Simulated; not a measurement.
**Se_C in SiC (P6_3mc): charge-transition levels and formation energies**

Charge states of Se_C in SiC (P6_3mc), set against the band edges. Model: a cell of 108 host atoms with 1 C taken out and 1 Se put in.

Method: place-levels on r2SCAN runs: charge-transition levels and formation energies with image-charge correction and potential alignment at the atomic sites; PAW set soft_1.

The experiments to compare with:

“Charge spill-out and work function of few-layer graphene on SiC(0001)” (2018, arxiv:1806.04908) quotes from earlier work for SiC, 6H (bulk crystal, literature): band gap (indirect gap, experimental literature value) 3.03 eV [Literature value cited in passing in the theory part; temperature and measurement method …].

Most raw output is cut from this account.

## Step 1: Starting point

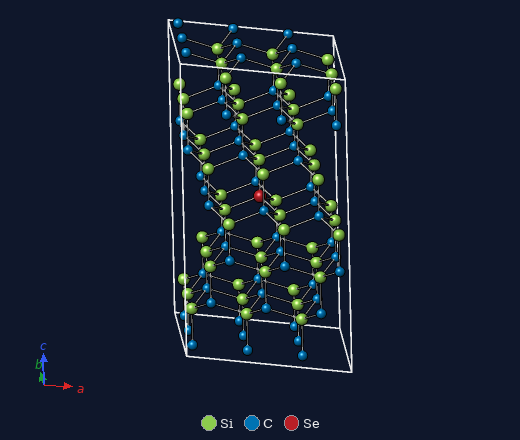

Start, viewed slightly off an axis; silicon green, carbon blue, selenium red. Bonds to atoms that aren't drawn are left out. Some periodic images of atoms are drawn too.

The cell holds 108 atoms: 54 Si, 53 C and 1 Se. Cell: a = 9.236 Å, b = 9.236 Å, c = 15.108 Å, α = 90.0°, β = 90.0°, γ = 120.0°. It derives from SiC (space group P6_3mc). Nearest the centre at fractional (0.556, 0.444, 0.542): Se59 at 0.00 Å, Si89 at 1.89 Å, Si53 at 1.89 Å, Si101 at 1.89 Å, Si51 at 1.89 Å, C23 at 3.08 Å, C47 at 3.08 Å, C11 at 3.08 Å.

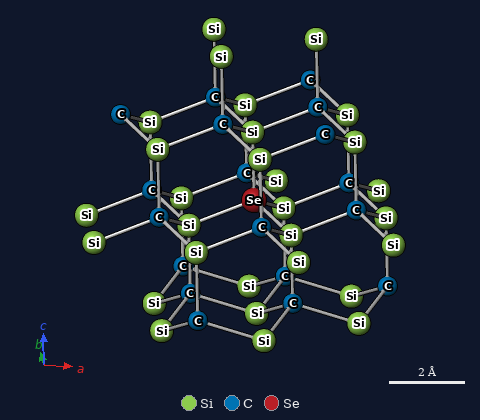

The atoms within 5 Å of the centre.

Known beforehand: the electronic dielectric constant, (7.09, 7.09, 7.35), and the static one, (10.43, 10.43, 10.95), computed on the host (DFPT, PBEsol, on the r2SCAN cell), and a cell off the functional's own equilibrium shifts the ionic part.

The cell's shortest repeat is 9.2 Å.

## Step 2: The runs of each charge state

A transition level is the Fermi level at which two charge states cost the same, so each charge needs its own total energy, at its own relaxed structure.

Each atom starts 0.05 Å or so off its site in a random direction: a symmetric start keeps its symmetry, and would miss off-centre moves and Jahn–Teller distortions. Forces are taken at one point at (¼, ¼, ¼). The cell holds 1 electron more than the neutral one, with a uniform background that keeps it neutral on the whole. The electron count is odd, so at least one spin is unpaired; this run locks the moment at 1 μB.

The sampling was tested on the host first: at the k-points planned (1x1x1 shifted 0.25 0.25 0.25) its energy lies -0.041 eV an atom from the dense-mesh value, a large miss, so this sampling is coarse for the host.

One state's input; the others differ in charge, spin, start and seed, and in occupations where the table says so.

qm1_M1.relax/input.yaml reads:

```yaml
crystal:
  lattice:
    - [9.23599493, 0.0, 0.0]
    - [-4.61799746, 7.99860624, 0.0]
    - [0.0, 0.0, 15.1078644]
  atoms:
    - { symbol: Si, position: [0.11111111, 0.22222222, 0.8329854] }
    - { symbol: Si, position: [0.22222222, 0.11111111, 0.3329854] }
[... 8 atom lines left out ...]
    - { symbol: C, position: [0.22222222, 0.11111111, 0.54152848] }
[... 11 atom lines left out ...]
    - { symbol: C, position: [0.22222222, 0.44444444, 0.54152848] }
[... 5 atom lines left out ...]
    - { symbol: Si, position: [0.0, 0.66666667, 0.49972248] }
[... 11 atom lines left out ...]
    - { symbol: Si, position: [0.33333333, 0.0, 0.49972248] }
[... 3 atom lines left out ...]
    - { symbol: C, position: [0.44444444, 0.22222222, 0.70799668] }
[... 1 atom line left out ...]
    - { symbol: C, position: [0.55555556, 0.11111111, 0.54152848] }
[... 2 atom lines left out ...]
    - { symbol: Si, position: [0.55555556, 0.44444444, 0.3329854] }
    - { symbol: Si, position: [0.55555556, 0.44444444, 0.66650102] }
[... 1 atom line left out ...]
    - { symbol: Si, position: [0.33333333, 0.33333333, 0.49972248] }
[... 2 atom lines left out ...]
    - { symbol: C, position: [0.33333333, 0.33333333, 0.37436694] }
    - { symbol: C, position: [0.44444444, 0.55555556, 0.70799668] }
[... 1 atom line left out ...]
    - { symbol: Se, position: [0.55555556, 0.44444444, 0.54152848] }
[... 11 atom lines left out ...]
    - { symbol: C, position: [0.55555556, 0.77777778, 0.54152848] }
[... 17 atom lines left out ...]
    - { symbol: Si, position: [0.66666667, 0.33333333, 0.49972248] }
[... 2 atom lines left out ...]
    - { symbol: C, position: [0.66666667, 0.33333333, 0.37436694] }
    - { symbol: C, position: [0.77777778, 0.55555556, 0.70799668] }
[... 1 atom line left out ...]
    - { symbol: C, position: [0.88888889, 0.44444444, 0.54152848] }
[... 5 atom lines left out ...]
    - { symbol: Si, position: [0.66666667, 0.66666667, 0.49972248] }
[... 2 atom lines left out ...]
    - { symbol: C, position: [0.66666667, 0.66666667, 0.37436694] }
[... 2 atom lines left out ...]
    - { symbol: C, position: [0.88888889, 0.77777778, 0.54152848] }
    - { symbol: C, position: [0.77777778, 0.88888889, 0.04152848] }
  host:
    repeats: [3, 3, 1]
    atoms:
      - { symbol: Si, position: [0.33333333, 0.66666667, 0.8329854] }
      - { symbol: Si, position: [0.66666667, 0.33333333, 0.3329854] }
      # ... 10 more atoms of the perfect host
total_charge: -1
basis:
  ecutwfc: 500
  xc_grid: 2
hamiltonian:
  xc: r2scan
  pseudopotentials: { kind: paw, paw: { folder: soft_1 } }
kpoints:
  mp_grid: { grid: [1, 1, 1], shift: [0.25, 0.25, 0.25] }
magnetization:
  spin_polarized: true
  initial_magnetization: 1
  spin_locking: { lock_magnetization: hard }
scf:
  occupations: { method: fixed }
  max_iter: 100
output:
  forces: true
  charged_corrections:
    epsilon: [7.09, 7.09, 7.35]
    static_epsilon: [10.43, 10.43, 10.95]
    defect_position: [0.555556, 0.444444, 0.541528]
relax:
  f_tol: 0.02
  max_steps: 80
  random_displacement: { amplitude: 0.05, seed: 8452 }
checkpoint:
  write: "../qm1_M1.relax.run"
  compress: false
  write_wavefunctions: true
  write_every: 100000
```

The run is started by

```console
$ dft run input.yaml --threads 4 --pin off --max-ram 15073MiB --backend cpu --events-out ev --progress --plain --runs-dir out
```

The relaxed structure is kept and the sampling changed to a 2×2×2 shifted mesh.

The run of this state that the levels use, under r2SCAN:

qm1_M1.point/input.yaml reads:

```yaml
crystal:
  checkpoint: "../qm1_M1.relax.run"
  host: checkpoint
total_charge: -1
basis:
  ecutwfc: 500
  xc_grid: 2
hamiltonian:
  xc: r2scan
  pseudopotentials: { kind: paw, paw: { folder: soft_1 } }
kpoints:
  mp_grid: { grid: [2, 2, 2], shift: [0.5, 0.5, 0.5] }
magnetization:
  spin_polarized: true
  initial_magnetization: 1
  spin_locking: { lock_magnetization: hard }
scf:
  occupations: { method: fermi_dirac, width: 0.01 }
  max_iter: 100
output:
  forces: true
  eigenvalues: true
  charged_corrections:
    epsilon: [7.09, 7.09, 7.35]
    static_epsilon: [10.43, 10.43, 10.95]
    defect_position: [0.555556, 0.444444, 0.541528]
  eigenstates: { localisation: true }
  populations: true
  efg: {}
checkpoint:
  read: "../qm1_M1.relax.run"
  write: "../qm1_M1.point.run"
  compress: false
  write_wavefunctions: false
  write_every: 100000
```

Relaxations under r2SCAN at one point at (¼, ¼, ¼); times on 4 threads of Intel Xeon Platinum 8259CL at 2.50GHz (Skylake/Cascade Lake), shared host:

| charge | moment (μB) | occupations | outcome | steps | largest displacement against the far atoms (Å) | time |
| --- | --- | --- | --- | --- | --- | --- |
| −1 | 1 | fixed | converged | 9 | 0.46 | 11 min |
| 0 | 0 | fixed | converged | 8 | 0.47 | 4.8 min |
| +1 | 1 | fixed | converged | 8 | 0.42 | 10 min |
| +2 | 0 | fixed | converged | 7 | 0.39 | 4 min |
| 0 | 2 | fixed | converged | 15 | 0.43 | 21 min |

Single points under r2SCAN at a 2×2×2 shifted mesh; times on 4 threads of Intel Xeon Platinum 8259CL at 2.50GHz (Skylake/Cascade Lake), shared host:

| charge | moment (μB) | occupations | outcome | time |
| --- | --- | --- | --- | --- |
| −1 | 1 | fermi-dirac | converged | 9.4 min |
| 0 | 0 | fermi-dirac | converged | 4.1 min |
| +1 | 1 | fermi-dirac | converged | 9.5 min |
| +2 | 0 | fermi-dirac | converged | 3.7 min |
| 0 | 2 | fermi-dirac | converged | 11 min |

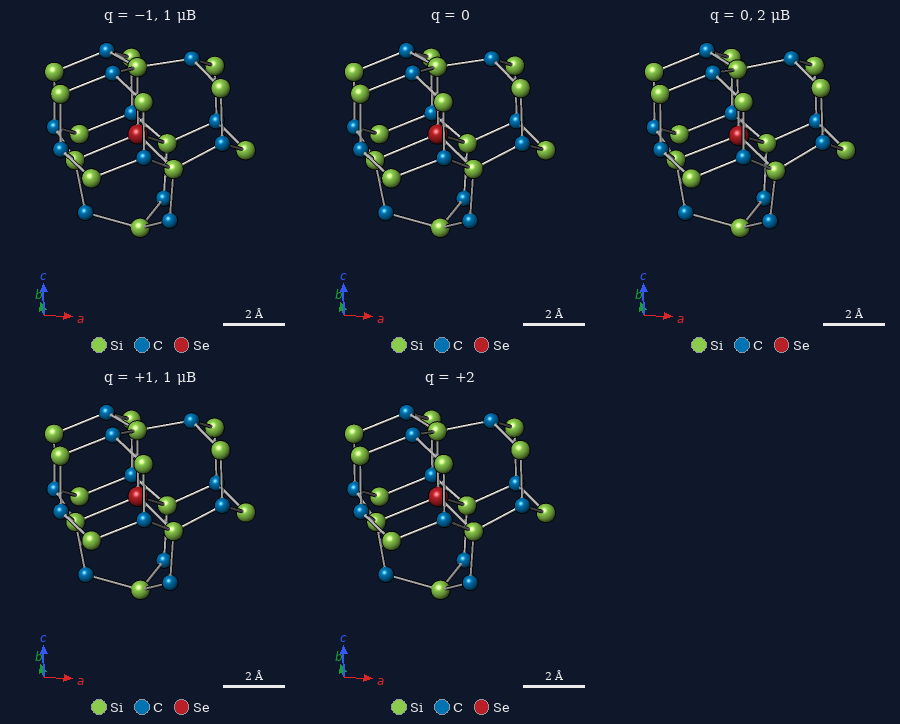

The structures near the centre after relaxation with r2SCAN, by charge.

Distances (Å) from Se59 to the nearest atoms after relaxation with r2SCAN:

| charge | moment (μB) | 1. | 2. | 3. | 4. | 5. | 6. |
| --- | --- | --- | --- | --- | --- | --- | --- |
| −1 | 1 | Si 2.25 | Si 2.27 | Si 2.27 | Si 2.30 | C 3.08 | C 3.09 |
| 0 | 0 | Si 2.24 | Si 2.27 | Si 2.27 | Si 2.31 | C 3.08 | C 3.08 |
| 0 | 2 | Si 2.25 | Si 2.25 | Si 2.26 | Si 2.30 | C 3.09 | C 3.09 |
| +1 | 1 | Si 2.24 | Si 2.25 | Si 2.25 | Si 2.27 | C 3.09 | C 3.09 |
| +2 | 0 | Si 2.23 | Si 2.23 | Si 2.23 | Si 2.24 | C 3.10 | C 3.10 |

## Step 3: Levels against the band edges, r2SCAN

A charged cell interacts with its images and the background, and its potential has another zero than the host's. place-levels removes the first by a point-charge model, screened by the static dielectric constant since the ions have relaxed around the charge, and the second by comparing potentials at atoms far from the defect.

The host is a run of the defect-free crystal in the same cutoffs, grids and k-points, so that basis and sampling errors cancel in part in the differences. The host is run in a cell of 12 atoms on a matching mesh. Its band edges are searched through the zone by a band path, so the gap is smaller than, or equal to, that on the mesh. Chemical potentials are energies per atom of C (diamond) and Se (trigonal (grey) selenium), run with the same functional and cutoff. Carbon is taken as diamond, which semilocal functionals can put about 0.1 eV an atom over graphite.

levels.point.yaml reads:

```yaml
host:
  run: host.point.run
states: [qm1_M1.point.run, q0.point.run, qp1_M1.point.run, qp2.point.run, q0_M2.point.run]
geometry_from:
  qm1_M1.point.run: qm1_M1.relax.run
  q0.point.run: q0.relax.run
  qp1_M1.point.run: qp1_M1.relax.run
  qp2.point.run: qp2.relax.run
  q0_M2.point.run: q0_M2.relax.run
  host.point.run: host.relax.run
chemical_potentials:
  C:
    energy: -251.553391
    dataset: "<sha256 of the dataset>"
  Se:
    energy: -5478.140172
    dataset: "<sha256 of the dataset>"
epsilon: [7.09, 7.09, 7.35]
static_epsilon: [10.43, 10.43, 10.95]
vertical:
  - { from: qm1_M1.point.run, to: qm1_M1.point_neutral.run }
  - { from: qp1_M1.point.run, to: qp1_M1.point_neutral.run }
  - { from: qp2.point.run, to: qp2.point_neutral.run }
```

The run is started by

```console
$ dft place-levels levels.point.yaml -- --threads 4 --pin off --max-ram 15073MiB
```

Wall time 1.1 s (4 threads of Intel Xeon Platinum 8259CL at 2.50GHz (Skylake/Cascade Lake), shared host).

Levels between the charges placed, in eV above the valence top:

|  | gap (eV) | (+2/+1) | (+1/0) | (0/−1) |
| --- | --- | --- | --- | --- |
| r2SCAN | 2.37 | 1.85 | 2.22 | 2.40 |

Corrections by state:

| charge | moment (μB) | image terms and alignment (eV) | band filling (eV) | ε used | over the lowest of its charge, as the program ranks them, band filling apart (eV) |
| --- | --- | --- | --- | --- | --- |
| +2 | 0.0 | 0.990 | - | principal values (10.43, 10.43, 10.95) | 0.000 |
| +1 | 1.0 | 0.373 | - | principal values (10.43, 10.43, 10.95) | 0.000 |
| 0 | 0.0 | 0.000 | - | - | 0.000 |
| −1 | 1.0 | -0.150 | -0.322 | principal values (10.43, 10.43, 10.95) | 0.000 |
| 0 | 2.0 | 0.000 | - | - | 0.298 |

The charged structures listed were also run neutral, and place-levels reads from each pair, by the potential or the spins, how wide the charge is by which they differ; that can be the carrier of either run.

| charge | rms radius (Å) | spread where it is widest against the cell (Å) | wide from (Å) | reading |
| --- | --- | --- | --- | --- |
| +2 | 4.8 | 2.76 | 1.39 | wide |
| +1 | 4.8 | 2.80 | 1.39 | wide |
| −1 | 6.0 | 3.48 | 1.39 | wide |

The neutral runs of these pairs need not share the spin of the lowest neutral state, and very wide values only mean spread over the cell.

From the program's caveats on the states, each cut to its opening words:

- charge +2, +1 (1 μB): it parts from the run at its places by a charge that spreads by about 2.8 Å along one vector (1.4 Å or more is wide), by its potential at epsilon [7.09, 7.09, [...]
- charge +1 (1 μB): its sublattices stand up to 0.0370 Å off the host's, which by the two runs' forces adds about +0.01 eV to its energy against the host's, and moves the band [...]
- charge +1 (1 μB), −1 (1 μB), 0 (2 μB): flagged: stability check not made
- charge 0: its alignment with the host at atomic sites is doubtful: the mean over the far sites moves by -0.0511 eV from their farther parts to their nearer, more than [...]
- charge 0: its sublattices stand up to 0.0346 Å off the host's, which by the two runs' forces adds about +0.03 eV to its energy against the host's, and moves the band [...]
- charge −1 (1 μB): it parts from the run at its places by a charge that spreads by about 3.5 Å along one vector (1.4 Å or more is wide), by its potential at epsilon [7.09, 7.09, [...]
- charge −1 (1 μB): a band-filling correction moves a carrier to the host's band edge, which changes its energy by -0.322 eV
- charge −1 (1 μB): its alignment with the host at atomic sites is doubtful: the mean over the far sites moves by -0.1643 eV from their farther parts to their nearer, more than [...]
- charge −1 (1 μB): the host's ions (past the first shell or, of a walk that freed a part, those that it held) aren't shown at rest: they stand up to 0.072 Å off their sites, 2.59 [...]
- charge −1 (1 μB): its sublattices stand up to 0.0423 Å off the host's, which by the two runs' forces adds about +0.04 eV to its energy against the host's, and moves the band [...]
- charge −1 (1 μB): its moments are held at its close (magnetization.spin_locking), by a field of 0.021 eV a Bohr magneton, and its energy and levels are of the state that this [...]
- charge 0 (2 μB): its alignment with the host at atomic sites is doubtful: the mean over the far sites moves by -0.1122 eV from their farther parts to their nearer, more than [...]
- charge 0 (2 μB): its moments are held at its close (magnetization.spin_locking), by a field of 0.201 eV a Bohr magneton, and its energy and levels are of the state that this [...]

The host's formation energy from the elements is -0.356 eV per atom; it sets how far the chemical potentials can move.

Limit set by the element alone; other compounds of these elements are not counted. Chemical potentials from the elements' reference states: C 0.00 eV, Si -0.71 eV, Se 0.00 eV. Formation energies (C-rich), with the Fermi level at the valence top and at the conduction bottom (gap 2.37 eV):

| charge | at valence top (eV) | at conduction bottom (eV) | correction included (eV) |
| --- | --- | --- | --- |
| +2 | 1.64 | 6.38 | 0.99 |
| +1 | 3.49 | 5.86 | 0.37 |
| 0 | 5.70 | 5.70 | 0.00 |
| −1 | 8.11 | 5.74 | -0.47 |

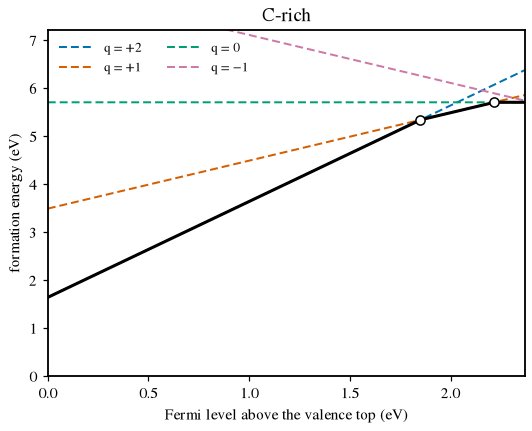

Formation energy against Fermi level; the thick line follows the lowest charge state and circles mark the transition levels.

Limit set by the element alone; other compounds of these elements are not counted. Chemical potentials from the elements' reference states: Si 0.00 eV, C -0.71 eV, Se 0.00 eV. Formation energies (Si-rich), with the Fermi level at the valence top and at the conduction bottom (gap 2.37 eV):

| charge | at valence top (eV) | at conduction bottom (eV) | correction included (eV) |
| --- | --- | --- | --- |
| +2 | 0.93 | 5.66 | 0.99 |
| +1 | 2.77 | 5.14 | 0.37 |
| 0 | 4.99 | 4.99 | 0.00 |
| −1 | 7.40 | 5.03 | -0.47 |

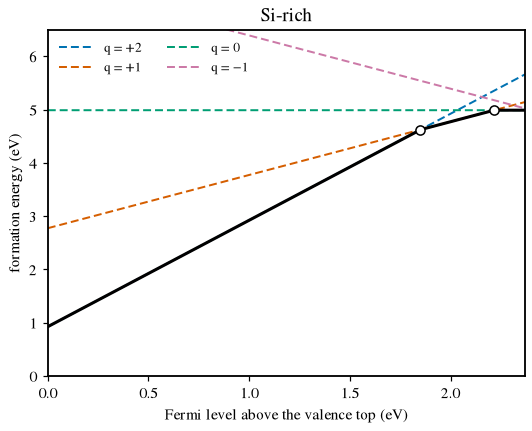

Formation energy against Fermi level; the thick line follows the lowest charge state and circles mark the transition levels.

The charge transition levels (eV, zero at the valence-band top of the host):

|  | conduction bottom | valence top |
| --- | --- | --- |
| Se_C | 2.37 | 0.00 |

|  | level | energy (eV) |
| --- | --- | --- |
| Se_C | (+2/+1) | 1.85 |
| Se_C | (+1/0) | 2.22 |
| Se_C | (0/−1) | 2.40 |

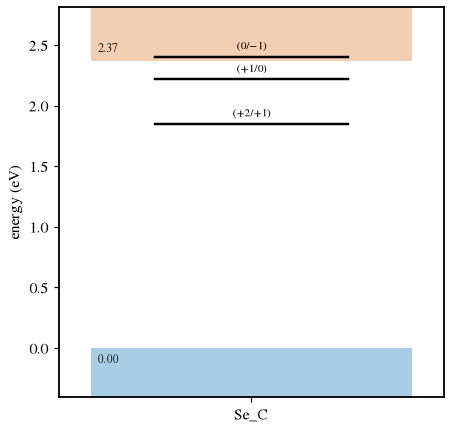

Charge transition levels. Shaded: valence and conduction bands.

## Step 4: Effect of the sampling

The relaxations' own energies give the levels at their sampling, for comparison.

levels.relax_mesh.yaml reads:

```yaml
host:
  run: host.relax.run
states: [qm1_M1.relax.run, q0.relax.run, qp1_M1.relax.run, qp2.relax.run, q0_M2.relax.run]
chemical_potentials:
  C:
    energy: -251.553391
    dataset: "<sha256 of the dataset>"
  Se:
    energy: -5478.140172
    dataset: "<sha256 of the dataset>"
```

The run is started by

```console
$ dft place-levels levels.relax_mesh.yaml -- --threads 4 --pin off --max-ram 15073MiB
```

Elapsed: 0.35 s, on 4 threads.

Levels between neighbouring charges, in eV above the valence top:

|  | gap (eV) | (+2/+1) | (+1/0) | (0/−1) |
| --- | --- | --- | --- | --- |
| one point at (¼, ¼, ¼) | 2.38 | 1.86 | 2.24 | 2.42 |
| a 2×2×2 shifted mesh | 2.37 | 1.85 | 2.22 | 2.40 |

Going from one point at (¼, ¼, ¼) to a 2×2×2 shifted mesh moves the levels that carry no band-filling term by up to 0.02 eV and formation energies against the elements by up to 0.10 eV; band-filling terms, which differ between samplings, are in these energies.

## Step 5: Outcome

```
gap of the host                                                          : 2.37 eV (r2SCAN)
level (plus 2/plus 1)                                                    : 1.85 eV above the valence top
level (plus 1/0)                                                         : 2.22 eV above the valence top
level (0/minus 1)                                                        : 2.40 eV above the valence top, past the conduction bottom (2.73 eV above the valence top without the band-filling term)
lowest of the charges placed, just above the valence top (0.02 eV)       : +2
lowest of the charges placed, just below the conduction bottom (0.02 eV) : 0
lowest formation energy at mid-gap of the charges run, C-rich            : 4.01 eV
lowest formation energy at mid-gap of the charges run, Si-rich           : 3.29 eV
```

Of the charges placed (−1, 0, +1 and +2), the lowest changes at 1.85 eV (+2/+1) and 2.22 eV (+1/0) above the valence top, in a gap of 2.37 eV. (+2/+1) and (+1/0) lie nearer to a band edge than the share of the finite-size correction in them (0.62 and 0.37 eV), and that correction holds for a localised charge alone. Charges above +2 were not placed, so these runs say nothing of levels that involve them. States placed: +2 at 0 μB; +1 at 1 μB; 0 at 0 μB and 2 μB; −1 at 1 μB. Other spin states or structures, where not listed, weren't placed. The program finds carriers beyond a band edge of the host and adds a band-filling term at charge −1 (-0.32 eV); steps to such a charge show no bound level, and a defect level inside a band would be read the same way. Se is taken at its element; compounds, which aren't counted here, bound the chemical potentials and would shift these formation energies. Going from one point at (¼, ¼, ¼) to a 2×2×2 shifted mesh moves the levels that carry no band-filling term by up to 0.02 eV and formation energies against the elements by up to 0.10 eV; band-filling terms, which differ between samplings, are in these energies. The program doubts the alignment of potentials for at least one state, a sign that the cell is small. What this leaves open: r2SCAN makes the gap too small and tends to spread out bound carriers; force components of up to 0.29 eV/Å remain in a run at the final settings.

Computed beside measured:

```
                             quantity  measured           r2SCAN
band gap (least gap of the host) (eV)      3.03  2.37 (-0.66 eV)
```

Measured values from arxiv:1806.04908 (2018).

How well it matches: The band gap is off by -0.66 eV: a clear miss. Local and semilocal functionals usually give gaps below the measured ones. Zero-point and thermal motion shift the measured gap.

[Logs are printed without paths, hosts, clocks, repeated set-up lines and the standing remarks that a program may print on its own settings, such as how far it seeks lower states.]

[Hosts, paths, dates, database ids (printed as entryN), source tags and the programs' standing remarks are cut or masked in the printed files.]

[Where a table of states has a column of steps, it counts the stored structures, which are thinned; the runs took as many ionic steps or more.]

[A defect's name tells the site on which it was built; relaxed atoms can leave that site.]

[For some hosts the program warned that the k-mesh of the response run may be too coarse for force constants and the static dielectric constant; such warnings are not shown here.]
